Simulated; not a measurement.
# Doping HfTe2 (P-3m1) with electrons and holes

Wanted: the effect of band filling on phonon scattering in HfTe2 (P-3m1). The first relaxation steps of the session are not shown, so no cell shown is the starting entry, unless a step says so.

Main program and level: unnamed code; DFT PBEsol, scalar-relativistic, plane waves, PAW; PAW set soft_1.

## 1. The cell after earlier relaxation steps

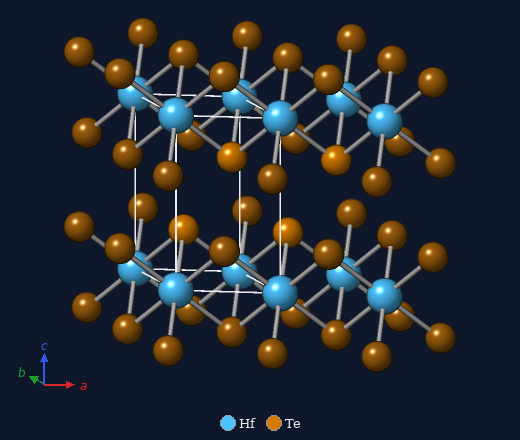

The starting structure, seen slightly off an axis (hafnium blue, tellurium orange). 2×1×1 cells are drawn. Some periodic images of atoms are drawn too.

As a file:

```cif
data_structure
_symmetry_space_group_name_H-M 'P 1'
_symmetry_Int_Tables_number 1
_cell_length_a 3.8783
_cell_length_b 3.8783
_cell_length_c 6.6121
_cell_angle_alpha 90.000
_cell_angle_beta 90.000
_cell_angle_gamma 120.000
_cell_volume 86.13
loop_
_atom_site_label
_atom_site_type_symbol
_atom_site_fract_x
_atom_site_fract_y
_atom_site_fract_z
_atom_site_occupancy
Hf1 Hf 0.00000 0.00000 0.00000 1
Te2 Te 0.33333 0.66667 0.26936 1
Te3 Te 0.66667 0.33333 0.73064 1
```

## 2. Relaxing tightly for phonons

Residual forces and stress shift phonon frequencies, so the cell is relaxed again, with tight thresholds and the mesh and smearing of this input. Earlier relaxation steps are not shown.

The input, input.yaml:

```yaml
crystal:
  lattice:
    - [3.8783000335, 0.0, 0.0]
    - [-1.9391500168, 3.3587063525, 0.0]
    - [0.0, 0.0, 6.6120979148]
  atoms:
    - { symbol: Hf, position: [0.0, 0.0, 0.0] }
    - { symbol: Te, position: [0.3333333333, 0.6666666667, 0.2693647708] }
    - { symbol: Te, position: [0.6666666667, 0.3333333333, 0.7306352292] }
kpoints:
  mp_grid: { grid: [9, 9, 4] }
hamiltonian:
  xc: pbesol
  pseudopotentials: { kind: paw, paw: { folder: soft_1 }, xc_functional: pbe }
scf:
  occupations: { method: methfessel_paxton, width: 0.2 }
output:
  forces: true
  stress: true
  eigenvalues: true
relax:
  adjacent_minimum: "off"
  f_tol: 0.001
  max_steps: 60
  cell: { stress_tol: 0.01 }
```

Launch:

```console
$ dft run input.yaml --threads 4 --pin off --max-ram 12288MiB --backend cpu --events-out ev --progress --plain --runs-dir out
```

Numbers of over 12 decimals in the logs are rounded to 6 here.

Output:

```text
[the first part of the log is left out]
  E_paw        = -16765.336063  (= ΣΔE_a)
  E_vpaw       = -857.238243  (= ΣTr[D̂ρ^β])
  E_aug_tail   = 0.000272  (compensation charges beyond the density's cutoff)
  E_ewald      = -7198.415944
  E_core_change = 2.000679  (= ΣΔE_core)
  E_smearing   = -0.002196  (= −TS)
  E_closure    = -0.000000  (closes the sum)
  Σ components = -29404.441283   (vs F -29404.441283, Δ=0.00e0)
--- Forces (eV/Å), atoms counted from 1 ---
  atom   1  Hf     0.00000000     0.00000000     0.00000000
  atom   2  Te     0.00000000     0.00000000     0.00003331
  atom   3  Te     0.00000000    -0.00000000    -0.00003331
  max |Σ_I F_I| component: 9.25e-18 eV/Å
--- Stress (GPa, compression-positive) ---
        0.003911       0.000000      -0.000000
        0.000000       0.003911      -0.000000
       -0.000000      -0.000000       0.002249
  P = ⅓ Tr σ = 0.0034 GPa (0.034 kbar)
--- Band table (eV; the first three rows and the last of 43) ---
  k-point 0: bands = ["-51.1701", "-24.9179", "-24.9179", "-24.9178", "-24.9178", "-24.9012", "-24.8997", "-24.8994", "-24.8994", "-24.8993", "-24.8993", "-19.7782", "-19.7629", "-19.7629", "-1.1463", "-1.1202", "-1.1179", "-1.1053", "-1.1053", "-1.1001", "-1.1001", "-0.9967", "0.6664", "5.8991", "9.4633", "9.4633", "11.7997", "12.1188", "12.1188", "12.2018", "12.5184", "12.5184", "15.3764", "15.3764", "15.9226"]
  k-point 1: bands = ["-51.1701", "-24.9206", "-24.9206", "-24.9151", "-24.9151", "-24.9010", "-24.9000", "-24.9000", "-24.8999", "-24.8988", "-24.8988", "-19.7782", "-19.7629", "-19.7629", "-1.1499", "-1.1222", "-1.1179", "-1.1053", "-1.1053", "-1.1001", "-1.1001", "-0.8259", "0.3492", "6.5363", "9.5095", "9.5095", "10.2367", "11.9404", "11.9404", "12.5023", "12.5023", "12.8288", "15.7076", "15.7076", "16.1199"]
  k-point 2: bands = ["-51.1701", "-24.9217", "-24.9217", "-24.9139", "-24.9139", "-24.9005", "-24.9004", "-24.9002", "-24.9002", "-24.8986", "-24.8986", "-19.7782", "-19.7629", "-19.7629", "-1.1514", "-1.1228", "-1.1179", "-1.1053", "-1.1053", "-1.1000", "-1.1000", "-0.5034", "-0.1062", "7.6908", "8.7026", "9.5596", "9.5596", "11.7751", "11.7751", "12.4848", "12.4848", "12.9773", "16.0718", "16.0718", "16.4064"]
  k-point 42: bands = ["-51.1677", "-24.9233", "-24.9183", "-24.9183", "-24.9129", "-24.8979", "-24.8979", "-24.8978", "-24.8968", "-24.8960", "-24.8960", "-19.8267", "-19.8267", "-19.7468", "-1.1311", "-1.1289", "-1.1121", "-1.1121", "-1.1058", "-1.1058", "-1.0993", "0.9282", "0.9282", "7.3632", "7.3766", "7.3766", "8.3095", "9.5138", "9.5138", "13.2177", "13.2177", "13.2520", "16.2463", "16.2463", "17.7840"]
--- Relaxed structure (4 steps of the walk, 3 accepted, 1 SCFs on fresh bases) ---
  F+E_penalty+E_count = -29404.44128317 eV   max|allowed force component| = 3.331e-5 eV/Å   (the final SCF, on the basis selected at the relaxed cell)
  cell:  # Å, volume = 85.8768 Å³
    - [3.879880, 2.8879287851720593e-11, 0]
    - [-1.939940, 3.360074, -4.151147989754677e-19]
    - [0, -8.172133579494937e-19, 6.587322]
  atoms:
    - { symbol: Hf, position: [0, 0, 0] }
    - { symbol: Te, position: [0.333333, 0.666667, 0.270093] }
    - { symbol: Te, position: [0.666667, 0.333333, 0.729907] }
```

Wall time 9.4 s (4 threads of Arm Neoverse V2, shared host); peak memory 0.53 GiB.

Relaxation path:

| step | energy less that of the first step (eV) | largest force component (eV/Å) | pressure (GPa) | volume (Å³) |
| --- | --- | --- | --- | --- |
| 1 | 0.0000 | 0.0003 | -0.05 | 86.13 |
| 2 | -0.0002 | 0.0107 | -0.02 | 85.81 |
| 3 | -0.0002 | 0.0210 | 0.07 | 85.91 |
| 4 | -0.0002 | 0.0000 | 0.00 | 85.88 |
| 5 | -0.0002 | 0.0000 | 0.00 | 85.88 |

The log counts 1 steps on a newly chosen plane-wave basis, not all of them marked here; energy and pressure can jump at such steps. Relaxation step 3 was tried and not accepted.

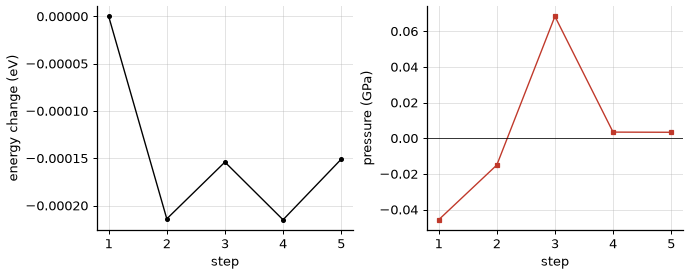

Energy and pressure along the relaxation.

```csv
"conventional cell, symmetrised",before,after,change
a (Å),3.878,3.880,+0.0 %
b (Å),3.878,3.880,+0.0 %
c (Å),6.612,6.587,-0.4 %
volume (Å³/atom),28.71,28.63,-0.3 %
```

The relaxed structure:

```cif
data_structure
_symmetry_space_group_name_H-M 'P 1'
_symmetry_Int_Tables_number 1
_cell_length_a 3.8799
_cell_length_b 3.8799
_cell_length_c 6.5873
_cell_angle_alpha 90.000
_cell_angle_beta 90.000
_cell_angle_gamma 120.000
_cell_volume 85.88
loop_
_atom_site_label
_atom_site_type_symbol
_atom_site_fract_x
_atom_site_fract_y
_atom_site_fract_z
_atom_site_occupancy
Hf1 Hf 0.00000 0.00000 0.00000 1
Te2 Te 0.33333 0.66667 0.27009 1
Te3 Te 0.66667 0.33333 0.72991 1
```

Numbers from this step:

```
pressure          : 0.003357 GPa
volume per atom   : 28.63 Å³/atom
metallic on mesh  : yes
gap on the k-mesh : 0 eV
```

The largest force is now 3.3e-5 eV/Å and the largest stress component 0.0039 GPa, small enough for phonons.

## 3. Coupling and resistivity: q 3×3×1, k 6×6×3, scattering 12×12×8

Phonons, couplings and the Boltzmann equation in one run.

The input, input.yaml:

```yaml
crystal:
  lattice:
    - [3.8798798177, 0.0, 0.0]
    - [-1.9399399089, 3.3600744857, 0.0]
    - [0.0, 0.0, 6.5873221365]
  atoms:
    - { symbol: Hf, position: [0.0, 0.0, 0.0] }
    - { symbol: Te, position: [0.3333333333, 0.6666666667, 0.2700932999] }
    - { symbol: Te, position: [0.6666666667, 0.3333333333, 0.7299067001] }
kpoints:
  mp_grid: { grid: [6, 6, 3] }
hamiltonian:
  xc: pbesol
  pseudopotentials: { kind: paw, paw: { folder: soft_1 }, xc_functional: pbe }
scf:
  occupations: { method: methfessel_paxton, width: 0.2 }
output:
  eigenvalues: true
phonons:
  method: dfpt
  qmesh: [3, 3, 1]
  temperatures: { t_max: 1000, t_step: 50 }
  qpath:
    path:
      - [[0.0, 0.0, 0.0], [0.5, 0.0, 0.0], [0.33333333, 0.33333333, 0.0], [0.0, 0.0, 0.0], [0.0, 0.0, 0.5], [0.5, 0.0, 0.5], [0.33333333, 0.33333333, 0.5], [0.0, 0.0, 0.5]]
      - [[0.5, 0.0, 0.5], [0.5, 0.0, 0.0]]
      - [[0.33333333, 0.33333333, 0.5], [0.33333333, 0.33333333, 0.0]]
    npoints: 10
  electrical_resistivity:
    mesh: [12, 12, 8]
    temperatures: [20.0, 50.0, 77.0, 100.0, 150.0, 200.0, 300.0, 400.0, 600.0, 800.0]
```

Output:

```text
[...]
Crystal: 3 atoms, lattice volume = 85.877 Å³
Basis set: ecut = 420 eV, 1691 PW (Γ), exchange–correlation on 54×54×90 points (8 copies of the dense FFT grid, shifted against one another)
Bands: 35, of which v1, the nominal top of the filled ones, is band 29 counted from 1 (28 counted from 0)
Symmetry: 12 space group operations
k-points: 17 of 108
[...]
SCF iter   1: F=—  HF=-29409.501163 eV  |F-HF|=—  |Δ(HF+E_count)|=         —  Δρ=9.97e-2  dr2=3.91e1  ethr=3.10e-3  ⟨swp⟩=6.2  Hψ=2328  notcnv=0
[...]
SCF iter  12: F=-29404.415521 eV  HF=-29404.415521 eV  |F-HF|=1.09e-11  |Δ(HF+E_count)|=  1.46e-11  S|Δr|=    0.00e0  Δρ=1.39e-8  dr2=1.62e-13  ethr=1.00e-12  ⟨swp⟩=5.6  Hψ=2598  notcnv=0
SCF 1 converged in 12 iterations: F = -29404.415521 eV  dr2 = 1.62e-13
[...]
phonons: the bands overlap, so this run is a metal and interpolates without the dipole-dipole term. If the crystal is really an insulator or semiconductor, its LO-TO splitting is missing
NSCF: frozen V_eff on 17 k-points
WARN: eigensolver did not converge (k=2): 1 band(s) unlocked after 20 sweeps at ethr=1.20e-12 eV (storage-precision floor; scheduled 1.00e-12 eV) (lowest unlocked band 34, counted from 0; max residual 1.30e-5 eV among the unlocked bands, 1.30e-5 eV over every band; other slots of this pass that fall short are told together in one closing line; warning suppressed until the next SCF loop or pass starts)
[...]
DFPT response loops at q = (0, 0, 0) (fractional): preconditioner auto → Kerker (q_TF=auto, 2.556 Å⁻¹) (partly filled bands, converged f_vac=0.026); β = 1.00, the filter's whole step (`scf.mixing.beta` (0.50) is not read by the response loops under this deck's `scf.mixing.preconditioner`; to damp them name `kerker` or `kerker_dos`, under which they read `scf.mixing.beta`, and type it under 1.00, their step now; both keys bind the ground state too); Broyden in place of MSR1
[...]
SCF iter   1: F=—  HF=-29409.501163 eV  |F-HF|=—  |Δ(HF+E_count)|=         —  Δρ=9.97e-2  dr2=3.91e1  ethr=3.10e-3  ⟨swp⟩=6.2  Hψ=2328  notcnv=0
[...]
SCF iter  12: F=-29404.415521 eV  HF=-29404.415521 eV  |F-HF|=1.09e-11  |Δ(HF+E_count)|=  3.64e-12  S|Δr|=    0.00e0  Δρ=1.37e-8  dr2=1.53e-13  ethr=1.00e-12  ⟨swp⟩=3.0  Hψ=1270  notcnv=0
SCF 2 converged in 12 iterations: F = -29404.415521 eV  dr2 = 1.53e-13
[...]
SCF converged after 12 iterations
Stability not checked: this state was not tested for a lower state beside it, because cold or Methfessel-Paxton smearing, or corrected tetrahedra, fill the levels in a way that the test cannot read (fill_not_monotonic; see scf.lower_state_search)
Free energy (F): -29404.415521 eV
[...]
Internal energy: -29404.412376 eV  (E = F + TS)
E sigma→0 (E₀):  -29404.414735 eV
Entropy (-TS):   -0.003144 eV (-1.048 meV/atom)
Fermi energy:    11.450975 eV
[...]
--- Band table (eV; the first three rows and the last of 17) ---
  k-point 0: bands = [... 25 lower, 9.4650, 11.8063, 12.1207, 12.1207, 12.1943, 12.5143, 12.5143, 15.3772, ... 2 higher]
  k-point 1: bands = [... 25 lower, 9.5355, 9.6033, 11.8585, 11.8585, 12.4897, 12.4897, 12.9098, 15.8838, ... 2 higher]
  k-point 2: bands = [... 25 lower, 9.5381, 9.9071, 11.0953, 11.3604, 12.0828, 13.0659, 13.3393, 15.2999, ... 2 higher]
  k-point 16: bands = [... 25 lower, 7.4299, 8.5855, 9.3834, 9.3834, 13.2225, 13.3996, 13.3996, 15.9579, ... 2 higher]
--- Phonons (Γ-DFPT): 4 representative perturbations + reference (Σ response iterations 18) ---
  ASR residual: 1.533e-5 → 0.000e0 eV/Å²; symmetrization residual: 3.536e-7 eV/Å²
  ASR residual per site (eV/Å²): 1.08e-5 1.53e-5 1.53e-5
  Γ frequencies (cm⁻¹): 0.00 0.00 0.00 102.56 102.56 110.57 110.57 148.84 181.98
--- Phonons (arbitrary-q DFPT): 3 irreducible q on the 3×3×1 mesh ---
  q = [0.0000, 0.0000, 0.0000] (star 1, of the zone-centre solve; hermiticity 5.53e-8, symmetrization 1.31e-10): 0.00 0.00 0.00 102.56 102.56 110.57 110.57 148.84 181.98
  q = [0.0000, 0.3333, 0.0000] (star 6, 6 solved perturbations on 63 of 108 k-point pairs; hermiticity 6.31e-8, symmetrization 3.13e-10): 54.04 55.67 75.33 100.98 108.21 125.53 133.77 151.83 165.81
  q = [0.3333, 0.3333, 0.0000] (star 2, 4 solved perturbations in 162 linear systems a pass and spin channel, the states on 57 of 108 k-point pairs; hermiticity 5.00e-8, symmetrization 2.53e-8): 65.05 73.98 73.98 121.82 121.82 133.63 143.78 159.14 159.14
  sum rule: each row above includes the acoustic sum rule's correction from the zone centre's row sums; it moved no ω² by more than (0.18 cm⁻¹)²
  mesh force constants: q→R imaginary residual 0.00e0; ASR residual 1.533e-5 → 0.000e0 eV/Å²; symmetrization residual 7.105e-15 eV/Å²
  interpolated dispersion: 93 rows × 9 modes
  density of states and harmonic sums: on the 18×18×10 q-mesh, interpolated from the force constants of a 3×3×1 supercell (no non-analytic term)
  largest difference from the sums on the solved wave vectors: F 8.36e-2 eV, S 1.12e-4 and C_V 2.86e-5 eV/K
  zero-point energy: 0.060583 eV/cell   skipped modes (ω ≤ 0): 3   left out of the sums: 1.03e-4 of the cell's modes: C_V's classical limit lies that fraction below 3 k_B per atom; for a crystal, a wire or a layer, F and S can be off by more, and a phonons.interpolated_qmesh denser along its periods is the remedy for the sampling
--- Electrical resistivity: potentials and phonons of a 3×3×1 supercell ---
  scattering by harmonic phonons alone, with no dipole-dipole term; scattering by other electrons, impurities, surfaces and spin disorder is left out, and so is spin–orbit coupling
  the resistivity is that of a variational response, whose dependence on the energy is improved iteratively
  at the Fermi level of each mesh (of a tensor a third of its trace):
           mesh   spin    states/(eV spin)  plasma energy (eV)         λ      λ_tr    ħω_log (meV)
        12×12×8                     0.5346              2.5268    0.3128    0.3905          11.941
          6×6×4                     0.4902              1.7706    0.2540    0.3044          12.271
  resistivity on the deck's mesh, µΩ·cm:
     T (K)       trace/3  mesh converged            xx            yy            zz    lowest order   relaxation time
     20.00     2.8626e-1              no     2.2804e-1     2.2804e-1     4.0270e-1       5.0736e-1         3.0652e-1
     50.00      5.7824e0              no      4.9742e0      4.9742e0      7.3986e0        7.1818e0          5.5756e0
     77.00      1.3896e1              no      1.1943e1      1.1943e1      1.7803e1        1.5483e1          1.3257e1
    100.00      2.0724e1              no      1.7685e1      1.7685e1      2.6801e1        2.2310e1          1.9708e1
    150.00      3.4191e1              no      2.8889e1      2.8889e1      4.4794e1        3.5945e1          3.2423e1
    200.00      4.6140e1              no      3.8793e1      3.8793e1      6.0833e1        4.8440e1          4.3682e1
    300.00      6.7618e1              no      5.6557e1      5.6557e1      8.9738e1        7.1450e1          6.3861e1
    400.00      8.6768e1              no      7.2377e1      7.2377e1      1.1555e2        9.2698e1          8.1788e1
    600.00      1.2009e2              no      9.9839e1      9.9839e1      1.6058e2        1.3133e2          1.1280e2
    800.00      1.4841e2              no      1.2308e2      1.2308e2      1.9907e2        1.6593e2          1.3905e2
  mean free path at 20 K (of a tensor a third of its trace): 2828 nm by what each carries, 1639 by the Fermi surface alone
  Hall coefficient in a weak field at 20 K (a third of the trace): 1.805e-9 m³/C (how far it moves between the two finest meshes is not known); by each state's relaxation time: 1.584e-9 m³/C; by a constant relaxation time: 6.729e-10 m³/C
[...]
the resistivity times a path that all electrons share, by the Fermi surface of the deck's mesh alone (a third of the trace): 4.699e-15 Ω·m²
  not converged in the mesh (λ; λ_tr; the resistivity at 20 K by 109.18 %; the resistivity at 50 K by 112.27 %; the resistivity at 77 K by 102.64 %; the resistivity at 100 K by 94.11 %; the resistivity at 150 K by 89.82 %; the resistivity at 200 K by 84.94 %; the resistivity at 300 K by 81.83 %; the resistivity at 400 K by 78.09 %; the resistivity at 600 K by 75.90 %; the resistivity at 800 K by 74.22 %): between nei [...]
  vibrations of 9 cells: unjudged by the run; compare a larger repeat
  the changes of the potential over all sites missed a rigid shift's by 0.00 % (the site terms' by 0.03 %)
  between the force constants' wavevectors the phonons are obtained by Fourier interpolation alone: along a vector of fewer than three repeats the shortest translation of the supercell is 6.587 Å, and under 7.500 Å the phonon self-energy is left out by default: enlarge phonons.supercell (under dfpt, phonons.qmesh)
```

Wall time 91 s (4 threads); peak memory 1.1 GiB.

Numbers from this step:

```
zero point energy                                                              : 0.06058 eV/cell
share of imaginary modes in the plain interpolation between solved wavevectors : 0
highest frequency, solved or plainly interpolated                              : 192.8 cm⁻¹
Debye temperature (second moment)                                              : 214 K
resistivity at 300 K                                                           : 67.62 μΩ cm, mean of the axes
coupling constant λ                                                            : 0.3128
density of states at the Fermi level                                           : 0.5346 states/eV a spin and cell
log mean phonon energy ħω_log                                                  : 11.94 meV
transport coupling constant λ_tr                                               : 0.4321, 0.4321, 0.3073 (xx, yy, zz)
Drude plasma energy                                                            : 2.788, 2.788, 1.9 eV (xx, yy, zz)
resistivity times mean free path                                               : 37.26, 37.26, 66.44 × 10⁻¹⁶ Ω m² (xx, yy, zz)
second-moment phonon energy ħω₂                                                : 13.4 meV, from the broadened α²F curve
```

Solved on the 3×3×1 mesh alone; all other wavevectors are interpolated, and an axis with one point has no dispersion of its own. Phonon branches along the path, in cm⁻¹:

```
    point  branch 1  branch 2  branch 3  branch 4  branch 5  branch 6  branch 7  branch 8  branch 9
        Γ         0         0         0       103       103       111       111       149       182
        M        68        70        84       100       109       130       143       145       171
        K        65        74        74       122       122       134       144       159       159
        Γ         0         0         0       103       103       111       111       149       182
        A        51        51        67        71        71       117       123       123       193
        L        76        80        85        90       113       119       130       158       172
        H        74        74        78       115       122       122       153       159       159
        A        51        51        67        71        71       117       123       123       193
jump to L        76        80        85        90       113       119       130       158       172
        M        68        70        84       100       109       130       143       145       171
jump to H        74        74        78       115       122       122       153       159       159
        K        65        74        74       122       122       134       144       159       159
```

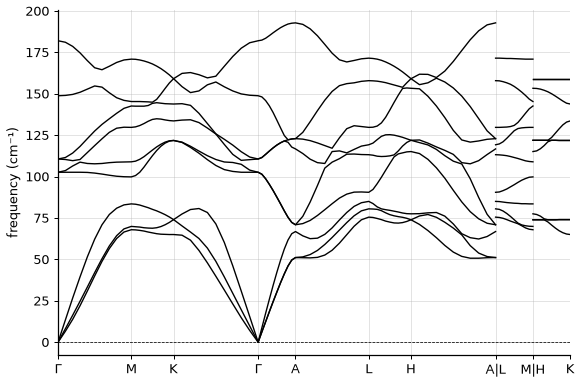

Phonon branches along the path.

The Eliashberg function α²F has structure finer than the step of the table below, so its rows give means over 1 meV, whole bins alone (the curve runs from 0.093 to 23.8 meV). Peaks (meV: height): α²F 12.6: 0.400, 13.9: 1.13, 21.0: 0.233; α²F tr 12.6: 0.463, 13.9: 1.36, 19.3: 0.236, 21.0: 0.366.

Table of Eliashberg function α²F by phonon energy; means over each step:

```csv
phonon energy (meV),α²F,α²F tr
1,1.7e-4,1.1e-4
2,0.00198,0.00155
3,0.00594,0.00578
4,0.00978,0.0118
5,0.0136,0.0180
6,0.0230,0.0294
7,0.0273,0.0345
8,0.0619,0.0746
9,0.0770,0.0997
10,0.0574,0.0847
11,0.0459,0.0533
12,0.212,0.255
13,0.244,0.293
14,0.563,0.661
15,0.158,0.216
16,0.0985,0.109
17,0.0656,0.0746
18,0.0543,0.0893
19,0.106,0.143
20,0.0315,0.0389
21,0.127,0.197
22,0.0101,0.0232
23,0.00766,0.0193
```

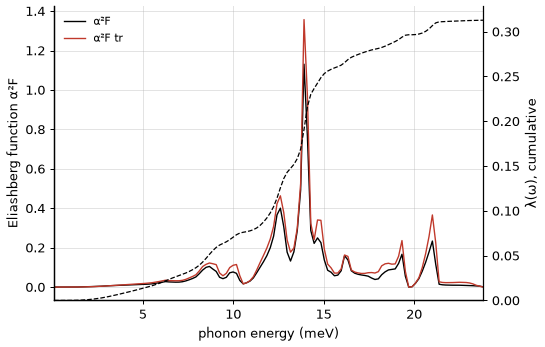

Eliashberg function α²F against phonon energy. The dashed line is the running λ.

Phonon-limited, linearised Boltzmann equation on a 12x12x8 mesh. The resistivity by temperature; values in μΩ cm:

| temperature (K) | along x | along z |
| --- | --- | --- |
| 20 | 0.228 | 0.403 |
| 50 | 4.97 | 7.40 |
| 77 | 11.9 | 17.8 |
| 100 | 17.7 | 26.8 |
| 150 | 28.9 | 44.8 |
| 200 | 38.8 | 60.8 |
| 300 | 56.6 | 89.7 |
| 400 | 72.4 | 116 |
| 600 | 99.8 | 161 |
| 800 | 123 | 199 |

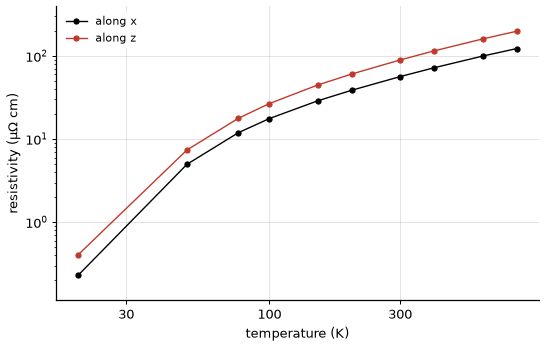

Resistivity against temperature.

(Part 1 of 4 ends here.)

[Logs are printed without paths, hosts, clocks, repeated set-up lines and the standing remarks that a program may print on its own settings, such as how far it seeks lower states.]

[Hosts, paths, dates, database ids (printed as entryN), source tags and the programs' standing remarks are cut or masked in the printed files.]
